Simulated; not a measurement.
# Counting the atoms in a cell of CaO

Lime (CaO) (space group Fm3̄m, No. 225), a = 4.707 Å. The picture shows the structure after relaxing cell and atoms with LDA.

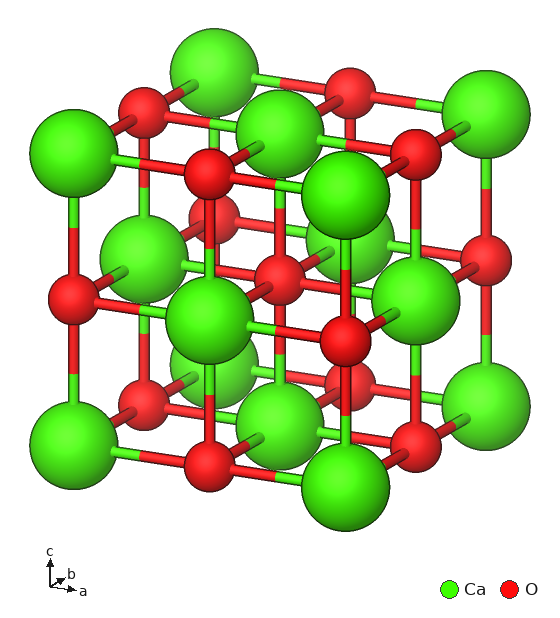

The picture shows more atoms than one cell owns: a corner is shared by eight cells, an edge by four and a face by two. That gives:

```
element        place  drawn  share of each  atoms
     Ca  at a corner      8            1/8      1
     Ca    on a face      6            1/2      3
      O   on an edge     12            1/4      3
      O       inside      1              1      1
```

So the cell holds 4 Ca and 4 O, which is four formula units of CaO.

Its volume is 104.31 Å³ and the atoms in it weigh 224.31 u, so the density is 224.31 × 1.6605 / 104.31 = 3.57 g/cm³.

Run time: 1.8 s on 4 threads of AMD EPYC 7B13 (Zen 3), shared host (cell relaxation, LDA, CaO, 2 atoms, k-mesh 8×8×8, cutoff 420 eV).
